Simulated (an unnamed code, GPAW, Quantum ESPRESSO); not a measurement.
# Angle-resolved view of monolayer H-TaSe2, part 6 of 6

Wanted: the bands by layer, the work function or ionisation potential, and valence spectra of monolayer H-TaSe2. The plain 1×1 cell leaves out the charge-density wave that the real sheet forms.

From the literature, measured:
- Band energy, first non-dispersive CDW state, below Fermi level: 0.3 eV (ARPES; MBE monolayer on bilayer graphene; Weak non-dispersive feature seen near graphene K point, overlapping graphene pi bands; charge-density-wave phase on a substrate.). “Controlling structure and interfacial interaction of monolayer TaSe2 on bilayer graphene”, 2024, arxiv:2407.19207.
- Band energy, lower non-dispersive band, below Fermi level: 0.9 eV (ARPES; MBE-grown monolayer on bilayer graphene; 10 K; Weak non-dispersive state, seen in the graphene K-point spectrum and overlapping graphene pi bands; charge density wave phase). “Controlling structure and interfacial interaction of monolayer TaSe2 on bilayer graphene”, 2024, pmc:11018566.

unnamed code, Quantum ESPRESSO 7.5 and GPAW 26.7.0; DFT, PBEsol, plane-wave PAW, default files, scalar-relativistic (the session's first sound run).

So far, work function, upper face (eV): step 2 (layer-resolved bands, DOS and potential, PBEsol) 5.42; step 3 (with spin–orbit coupling, PBEsol spin-orbit) 5.34; step 5 (Quantum ESPRESSO: planar potential) 5.42.

### Step 8. The same cell in GPAW

This step: DFT, PBEsol, PAW datasets of GPAW, plane waves, scalar-relativistic (GPAW 26.7.0).

GPAW, with its own PAW datasets and plane waves, is a further check on the main run's cell.

Input file run.py:

```python
import json
import numpy as np
from ase import Atoms
from ase.parallel import paropen
from gpaw import GPAW, PW, FermiDirac, Mixer, MixerDif, setup_paths

setup_paths.insert(0, '.')
atoms = Atoms(['Se', 'Ta', 'Se'],
              cell=[[3.389047, -0.010261, 0.0], [1.704682, 2.92913, 0.0], [0.0, -0.0, 18.328388]],
              scaled_positions=[[0.833727, 0.833727, 0.591441], [0.500546, 0.500546, 0.5], [0.833727, 0.833727, 0.408559]],
              pbc=(True, True, True),
              magmoms=[0.0, -0.6, 0.0])
params = dict(mode=PW(420),
              xc='PBEsol',
              kpts={'size': (12, 12, 1), 'gamma': True},
              occupations=FermiDirac(0.02),
              nbands=-8,
              maxiter=200,
              txt='gs.txt',
              mixer=MixerDif(0.05, 8, 80))
atoms.calc = calc = GPAW(**params)
atoms.get_potential_energy()
ef = calc.get_fermi_level()
nk, ns = len(calc.get_ibz_k_points()), calc.get_number_of_spins()
out = dict(free=atoms.get_potential_energy(force_consistent=True), ef=ef, nel=calc.get_number_of_electrons(), cell=atoms.cell[:], frac=atoms.get_scaled_positions(wrap=False),
           eig=[[calc.get_eigenvalues(k, s) for k in range(nk)] for s in range(ns)], forces=atoms.get_forces(apply_constraint=False), moments=atoms.get_magnetic_moments())
out['v'] = calc.get_electrostatic_potential().mean(axis=(0, 1))
out['site_potential'] = calc.get_atomic_electrostatic_potentials()
dos = calc.dos(shift_fermi_level=False)
e = ef + np.arange(-30, 12, 0.05)
out['e'], out['dos'] = e - ef, dos.raw_dos(e, width=0.12)
kpts = [[0.5, 0.0, 0.0], [0.458333, 0.0, 0.0], [0.416667, 0.0, 0.0], [0.375, 0.0, 0.0], ..., [0.022727, -0.022727, 0.0]]  # list cut here
bands = calc.fixed_density(kpts=kpts, symmetry='off', txt='bands.txt', convergence={'bands': -2})
out['band_e'] = [[bands.get_eigenvalues(k, s) for k in range(len(kpts))] for s in range(ns)]
bands.write('bands.gpw', mode='all')
with paropen('out.json', 'w') as f:
    json.dump(out, f, default=lambda a: a.tolist())
```

Run with:

```
$ gpaw-setup -f PBEsol Se > setup.log
$ gpaw-setup -f PBEsol Ta > setup.log
$ OMP_NUM_THREADS=1 mpirun -n 4 gpaw python run.py > run.log
```

Numbers of over 12 decimals in the logs are rounded to 6 here.

The program printed:

```text
__  _  _
 | _ |_)|_||  |
 |__||  | ||/\| - 26.7.0

units:  Angstrom and eV
cores:  4
OpenMP: True

Versions:

Paths:

Git-hashes:

OMP_NUM_THREADS: 1

Environment variables:
  GPAW_CPUPY:          False
  GPAW_DEBUG:          False
  GPAW_MPI_BACKEND:    cgpaw
  GPAW_MPI_OPTIONS:    None
  GPAW_NO_C_EXTENSION: False
  GPAW_NO_GPU_MPI:     False
  GPAW_TRACE:          False
  GPAW_USE_GPUS:       False

Input parameters:
  mode=PW(ecut=420.0),
  kpts=MonkhorstPack(size=(12, 12, 1), gamma=True),
  maxiter=200,
  mixer=Pulay(name='pulay', nmaxold=8, beta=0.05, weight=80, sigma=0.015, g_ss=None),
  nbands=-8,
  occupations=Occupations(name='fermi-dirac', width=0.02, fixmagmom=False),
  xc=XC(name='PBEsol')

Diagonalizing LCAO Hamiltonian
Converting LCAO to pw mode

            Se

       Ta

            Se

Atoms  # Å, Bohr magnetons
|   | symbol |        x |        y |         z |    initial magnetic moments |
|---|--------|----------|----------|-----------|-----------------------------|
| 0 |     Se | 4.246779 | 2.433540 | 10.840160 | ( 0.0000,  0.0000,  0.0000) |
| 1 |     Ta | 2.549646 | 1.461028 |  9.164194 | ( 0.0000,  0.0000, -0.6000) |
| 2 |     Se | 4.246779 | 2.433540 |  7.488228 | ( 0.0000,  0.0000,  0.0000) |

Unit cell  # Å
| periodic |        x |         y |         z |   lengths |    angles |
|----------|----------|-----------|-----------|-----------|-----------|
|      yes | 3.389047 | -0.010261 |  0.000000 |  3.389063 | 90.000000 |
|      yes | 1.704682 |  2.929130 |  0.000000 |  3.389062 | 90.000000 |
|      yes | 0.000000 | -0.000000 | 18.328388 | 18.328388 | 59.975115 |

Number of symmetries: 2
Symmetry operations  # r_c * U_cc + t_c -> r_c
|   | kind |            matrix            |
|---|------|------------------------------|
| 0 |  E   |  1, 0, 0,  0, 1, 0,  0, 0, 1 |
| 1 |  σ   |  1, 0, 0,  0, 1, 0,  0, 0,-1 |

BZ-sampling:
  Number of BZ points: 144
  Number of IBZ points: 74

  Monkhorst-Pack size: [12, 12, 1]
  Monkhorst-Pack shift: [0.041667, 0.041667, 0.0]

K-points  # in reciprocal-cell coordinates
|     |                                coordinates |     weight |
|-----|--------------------------------------------|------------|
|   0 | ( -0.00000000,  -0.00000000,   0.00000000) | 0.00694444 |
|   1 | ( -0.00000000,   0.08333333,   0.00000000) | 0.01388889 |
|   2 | ( -0.00000000,   0.16666667,   0.00000000) | 0.01388889 |
|   3 | ( -0.00000000,   0.25000000,   0.00000000) | 0.01388889 |
|   4 | ( -0.00000000,   0.33333333,   0.00000000) | 0.01388889 |
|   5 | ( -0.00000000,   0.41666667,   0.00000000) | 0.01388889 |
|   6 | ( -0.00000000,   0.50000000,   0.00000000) | 0.00694444 |
|   7 | (  0.08333333,  -0.41666667,   0.00000000) | 0.01388889 |
|   8 | (  0.08333333,  -0.33333333,   0.00000000) | 0.01388889 |
|   9 | (  0.08333333,  -0.25000000,   0.00000000) | 0.01388889 |
| ... |                                            |            |
|  73 | (  0.50000000,   0.50000000,   0.00000000) | 0.00694444 |

Plane wave coefficients: 3587
Cutoff: 420.0 eV

Spin-components: 2 (collinear spins)
Bands:           21
Projectors:      16
Spin-degeneracy: 1
Datatype:        complex128

  Storage: CPU
  Wave functions: 176_683_584 bytes (44_170_896 per core)
  Projectors: 96_755_296 bytes (24_188_824 per core)

Parallelization:
  kpt:    4
  domain: 1
  band:   1

Density:
  Valence electrons: 25.0
  Components: 2
  Grid points: [18 18 90]
  Charge: 0.0  # |e|

Potential:
  Grid points: [18 18 90]

species:
  Se:
    name:    Selenium
    Z:       34.0
    valence: 6
    core:    28
    charge:  0.0  # [|e|]
    compensation charges:
      type: gauss
      rc: 0.27  # [Å]
      lmax: 2
    cutoffs:
      filter: 1.77  # [Å]
      core: 2.67  # [Å]
    projectors
    | kind |    occ | energy [eV] | rcut [Å] |
    |------|--------|-------------|----------|
    |   4s |  2.000 |     -17.281 |    0.847 |
    |   4p |  4.000 |      -6.511 |    1.005 |
    |    s |        |       9.930 |    0.847 |
    |    p |        |      20.700 |    1.005 |
    |    d |        |       0.000 |    0.847 |

    Using partial waves for Se as LCAO basis

  Ta:
    name:    Tantalum
    Z:       73.0
    valence: 13
    core:    60
    charge:  0.0  # [|e|]
    compensation charges:
      type: gauss
      rc: 0.42  # [Å]
      lmax: 2
    cutoffs:
      filter: 2.36  # [Å]
      core: 3.45  # [Å]
    projectors
    | kind |    occ | energy [eV] | rcut [Å] |
    |------|--------|-------------|----------|
    |   5s |  2.000 |     -72.818 |    1.365 |
    |   6s |  2.000 |      -5.457 |    1.365 |
    |   5p |  6.000 |     -39.444 |    1.349 |
    |   6p |  0.000 |      -1.369 |    1.349 |
    |   5d |  3.000 |      -3.632 |    1.307 |
    |    d |        |      23.579 |    1.307 |

    Using partial waves for Ta as LCAO basis

Reference energy: -556162.803519  # eV

eigensolver:
  PPCG
  Converge bands: occupied
  niter=2

density mixing:
  Pulay-Mixer
  Linear mixing parameters: 0.05
  Old densities: 8
  Fourier metric: weight=80, sigma=0.015

occupation numbers:
  Fermi-Dirac:
    width: 0.0200  # eV

poisson solver:
  ecut: 3360.0  # eV

xc functional:
  name: PBEsol with 2 nearest neighbor stencil

convergence criteria:
- Maximum [total energy] change in last 3 cyles: 0.0005 eV / valence electron
- Maximum integral of absolute [dens]ity change: 0.0001 electrons / valence electron
- Maximum integral of absolute [eigenst]ate change: 4e-08 eV^2 / valence electron
maximum number of iterations: 200

SCF iterations
|iter     |      energy | eigst |  dens |  magmom |
|---------|-------------|-------|-------|---------|
|iter:   1|  -20.964722 | -0.04 |       |  -0.5990|
|iter:   2|  -20.916784 | -1.82 | -1.11 |  -0.5826|
|iter:   3|  -20.690661 | -1.57 | -1.15 |  -0.4571|
|iter:   4|  -20.683088 | -2.96 | -1.44 |  -0.4324|
|iter:   5|  -20.685350c| -2.78 | -1.51 |  -0.3636|
|iter:   6|  -20.685077c| -2.95 | -1.71 |  -0.2649|
|iter:   7|  -20.684990c| -3.78 | -2.15 |  -0.2577|
|iter:   8|  -20.688175c| -3.82 | -2.21 |  -0.1649|
|iter:   9|  -20.688051c| -4.71 | -2.34 |  -0.1627|
|iter:  10|  -20.689486c| -4.91 | -2.43 |  -0.1170|
|iter:  11|  -20.690662c| -4.75 | -2.56 |  -0.0610|
|iter:  12|  -20.690816c| -5.58 | -2.80 |  -0.0513|
|iter:  13|  -20.691034c| -4.52 | -2.83 |  +0.0202|
|iter:  14|  -20.691039c| -6.12 | -3.16 |  +0.0178|
|iter:  15|  -20.691051c| -6.38 | -3.19 |  +0.0059|
|iter:  16|  -20.691054c| -6.74 | -3.51 |  -0.0005|
|iter:  17|  -20.691055c| -7.73c| -3.95 |  -0.0000|
|iter:  18|  -20.691055c| -7.44c| -4.08c|  +0.0015|

Converged in 18 steps
Energy contributions relative to reference atoms: (reference = -556162.803519)

Energy contributions:
  Kinetic:          26.640181
  Coulomb:         -26.816752
  Zero:             -0.381572
  External:          0.000000
  Xc:              -20.131535
  Entropy:          -0.002752
  Spinorbit:         0.000000
  ----------------------------
  Free energy:     -20.692431
  Extrapolated:    -20.691055

dipole moment: (16.234685, 9.302992, 0.000124)  # |e|*Ang

Total magnetic moment: (0.000000, 0.000000, 0.001451)

Local magnetic moments
|        x |        y |        z |
|----------|----------|----------|
| 0.000000 | 0.000000 | 0.000083 |  # Se   0
| 0.000000 | 0.000000 | 0.000798 |  # Ta   1
| 0.000000 | 0.000000 | 0.000083 |  # Se   2

Fermi level: -0.907
Eigenvalues  # (at kpt = [-0.000, -0.000, 0.000])
| band index |      eig [eV] | occ [0-1] |      eig [eV] | occ [0-1] |
|------------|---------------|-----------|---------------|-----------|
|          0 |       -68.635 |     1.000 |       -68.634 |     1.000 |
|        ... |               |           |               |           |
|          4 |       -15.078 |     1.000 |       -15.078 |     1.000 |
|          5 |       -13.832 |     1.000 |       -13.832 |     1.000 |
|          6 |        -6.498 |     1.000 |        -6.498 |     1.000 |
|          7 |        -2.727 |     1.000 |        -2.727 |     1.000 |
|          8 |        -2.723 |     1.000 |        -2.723 |     1.000 |
|          9 |        -2.584 |     1.000 |        -2.584 |     1.000 |
|         10 |        -1.602 |     1.000 |        -1.602 |     1.000 |
|         11 |        -1.593 |     1.000 |        -1.593 |     1.000 |
|         12 |        -0.300 |     0.000 |        -0.299 |     0.000 |
[...]
|         16 |         2.629 |     0.000 |         2.630 |     0.000 |
|         17 |         3.497 |     0.000 |         3.498 |     0.000 |
|         18 |         4.319 |     0.000 |         4.319 |     0.000 |
|         19 |         4.352 |     0.000 |         4.352 |     0.000 |
|         20 |         5.349 |     0.000 |         5.349 |     0.000 |

No gap
No difference between direct/indirect transitions

Forces  # eV/Ang
|        x |        y |        z |
|----------|----------|----------|
|  0.00445 |  0.00255 |  0.05217 |  # Se   0
| -0.00906 | -0.00519 |  0.00000 |  # Ta   1
|  0.00445 |  0.00255 | -0.05217 |  # Se   2

  Forces:   0.612  #

Max RSS: 333.184  # MiB
```

This step gave:

* free energy: -20.69 eV
* Fermi energy: -0.9070 eV
* site moments: 0, 0.001, 0 μB
* absolute magnetization: 0 μB
* work function, upper face: 5.429 eV
* work function, lower face: 5.429 eV
* DOS at the Fermi level: 2.587 states/eV/cell

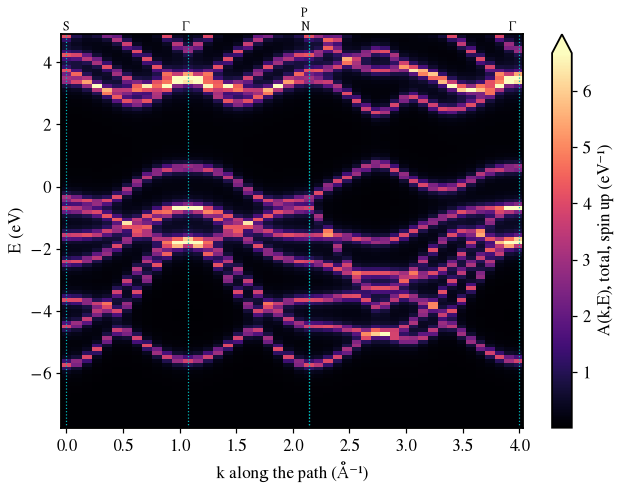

A(k,E), total, spin up over k along the path and E. Zero: Fermi level.

Peaks of A(k,E) at the labelled points: for each region the eleven nearest the zero at most, each over 6 % of that point's highest, and the highest may be left out; weight and spread sum the levels within three half widths or 0.3 eV, so near peaks share levels. Peaks of the spectral function, the first 40 of 110 rows:

```
point  weight on  E (eV)  A (1/eV)  weight near the peak  rms spread of levels (eV)
    S      total   -4.48     8.088                     2                          0
    S      total   -3.64     8.098                     2                          0
    S      total   -2.44     8.113                     2                          0
    S      total   -1.58     8.154                     2                          0
    S      total   -0.72     8.387                     2                          0
    S      total   -0.38     8.363                     2                          0
    S      total    3.42     8.573                     4                      0.143
    S      total    3.72     8.722                     4                      0.143
    S      total    4.22     8.414                     2                          0
    S      total    4.86      8.74                     4                      0.141
    S        top   -4.48     3.019                  0.75                          0
    S        top   -3.64     2.067                 0.508                          0
    S        top   -2.44     2.218                 0.546                          0
    S        top   -1.58     2.681                  0.66                          0
    S        top   -0.72     2.996                 0.735                          0
    S        top   -0.38     1.517                 0.342                          0
    S        top    3.44      0.44                 0.379                      0.116
    S        top    3.72     1.274                 0.379                      0.116
    S        top    4.22      2.14                 0.518                          0
    S        top    4.86     2.043                 1.058                       0.14
    S     middle   -4.48     0.395                 0.092                          0
    S     middle   -3.64     2.475                 0.619                          0
    S     middle   -2.44     1.014                 0.248                          0
    S     middle   -1.58     0.773                 0.186                          0
    S     middle   -0.72      0.69                 0.132                          0
    S     middle   -0.38     3.113                 0.779                          0
    S     middle    3.42     6.211                 2.389                      0.138
    S     middle    3.72     3.955                 2.389                      0.138
    S     middle    4.22     1.435                  0.31                          0
    S     middle    4.86     2.962                 1.093                      0.136
    Γ      total    -5.6     7.871                     2                          0
    Γ      total   -1.82     17.89                     6                      0.067
    Γ      total    -0.7     15.82                     4                      0.005
    Γ      total     0.6         8                     2                      0.001
    Γ      total    3.46     22.77                     8                      0.051
    Γ      total     3.5     22.74                     8                      0.051
    Γ      total     4.4     8.258                     2                          0
    Γ        top    -5.6     1.829                 0.465                          0
    Γ        top    -1.8     3.371                 1.344                      0.071
    Γ        top   -1.68     3.369                 1.344                      0.071
```

From the Fermi level. Planar mean, electrostatic potential against z:

```
z (Å)  planar mean, electrostatic potential (eV)
    0                                       5.43
    2                                       5.43
    4                                       5.43
    6                                       4.87
    8                                      -7.47
   10                                      -5.23
   12                                       3.88
   14                                       5.43
   16                                       5.43
   18                                       5.43
```

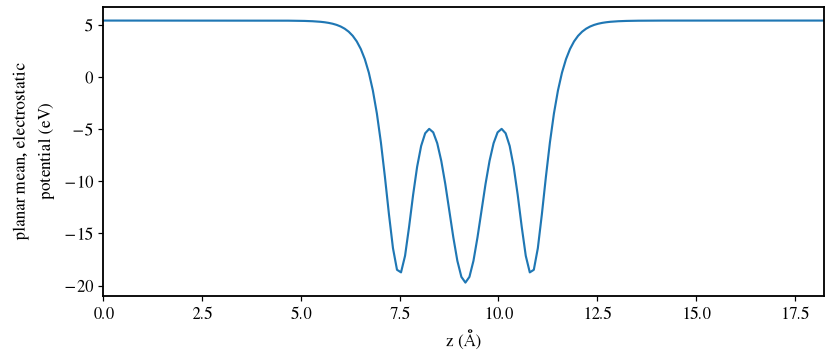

Planar mean, electrostatic potential against z.

The DOS has structure finer than the step of the table below, so its rows give means over 1 eV, whole bins alone (the curve runs from -15.4 to 4.9 eV). Peaks (eV: height): -12.2: 4.77, -3.6: 3.93, -2.7: 4.02, -1.4: 6.05, -0.1: 2.93, 2.7: 3.44, 3.2: 5.56.

DOS against E, zero at the Fermi level; means over each step:

```
E (eV)  DOS (states/eV/cell)
   -14                 0.396
   -13                  1.56
   -12                  2.05
   -11                     0
   -10                     0
    -9                     0
    -8                     0
    -7                     0
    -6                 0.258
    -5                  1.97
    -4                  2.55
    -3                  2.09
    -2                  2.53
    -1                  2.68
     0                  1.74
     1                 0.193
     2                 0.115
     3                  3.53
     4                  2.72
```

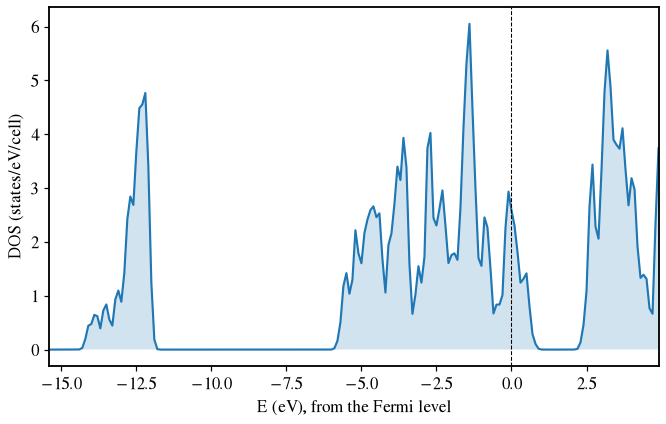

DOS against E.

Levels are drawn here with a half width of 0.08 eV, so heights of A(k,E) don't compare between steps with other widths.

### Step 9. Cross-check between programs

Same cell, functional and SCF mesh; potentials, basis and cutoffs are each program's own. Levels count from each run's own zero.

```
                      quantity  unnamed    QE   GPAW
work function, upper face (eV)    5.42   5.42   5.43
               level at S (eV)   -0.73  -0.73  -0.73
               level at S (eV)   -0.73  -0.73  -0.73
               level at S (eV)   -0.38  -0.38  -0.37
               level at S (eV)   -0.38  -0.38  -0.37
               level at Γ (eV)   -0.69  -0.69  -0.69
               level at Γ (eV)   -0.69  -0.69  -0.69
               level at Γ (eV)    0.61   0.61   0.61
               level at Γ (eV)    0.61   0.61   0.61
               level at N (eV)   -0.72  -0.72  -0.72
               level at N (eV)   -0.72  -0.72  -0.72
               level at N (eV)   -0.38  -0.38  -0.38
               level at N (eV)   -0.38  -0.38  -0.38
```

### Step 10. What came out

- work function: 5.42 eV

What this shows: The Fermi level of monolayer H-TaSe2 lies 5.42 eV below the vacuum. At 21.2 eV the valence spectrum has its highest listed peaks within 10.8 eV at 0.2 eV (Ta 5d), 1.4 eV (Se 4p), 2.6 eV (Ta 5d), 3.7 eV (Se 4p) and 4.6 eV (mixed, Se 4p leading). At 1486.7 eV the valence spectrum has its highest listed peaks within 13 eV at 1.4 eV (Se 4p), 2.6 eV (Se 4p), 3.7 eV (Se 4p), 4.6 eV (Se 4p) and 12.3 eV (Se 4s). The shell named is the one with most of the intensity, cross sections included, not always the one with most states there. In the main run, from 1486.7 eV towards hard X-rays the Se 4s share grows by 15 points, as its cross section falls more slowly with photon energy than those of the shells it gains on. With spin-orbit coupling on, the work function moves from 5.42 to 5.34 eV. The plane-wave programs agree on the work function, upper face to 0.01 eV. Over the 12 levels in this table, those of QE differ from the unnamed code's by 0.002 eV on average and 0.002 eV at most, matching each to the nearest level within 0.3 eV. Over the 12 levels in this table, those of GPAW differ from the unnamed code's by 0.002 eV on average and 0.003 eV at most, matching each to the nearest level within 0.3 eV. No difference from the measured values is worked out, since they weren't matched one to one with these outputs. This material forms a charge-density wave below an ordering temperature, which the 1×1 cell can't hold. The in-plane lattice is the parent's, not this functional's own. Small or evenly spaced maxima in the DOS and spectra can be ripples of the k-mesh.

[Logs are printed without paths, hosts, clocks, repeated set-up lines and the standing remarks that a program may print on its own settings, such as how far it seeks lower states.]

[Hosts, paths, dates, database ids (printed as entryN), source tags and the programs' standing remarks are cut or masked in the printed files.]

[Maps of the electrostatic potential energy from the unnamed code leave out the sawtooth potential of an applied field or a dipole correction, so their vacuum need not be flat; work functions include it.]
